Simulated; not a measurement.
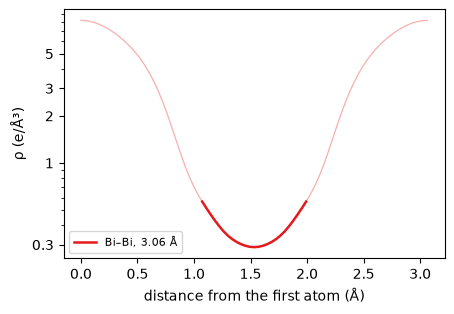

*Bi. Valence pseudo-density along straight lines between neighbouring atoms. Thin, pale parts lie inside the atomic spheres.*

Space group R-3m.

Level of theory: DFT PBE, plane waves, PAW.

The density is the valence pseudo-density of a PAW calculation; it isn't the true density close to the nuclei.

**What can be read from the curves?**

Bi–Bi (3.06 Å): the density is about 0.29 e/Å³ at the midpoint.

Timing: the run behind this (2 atoms in its input) took 3.2 s (wall time) on one thread of Arm Neoverse V1. The host was shared, and the program was a development build.
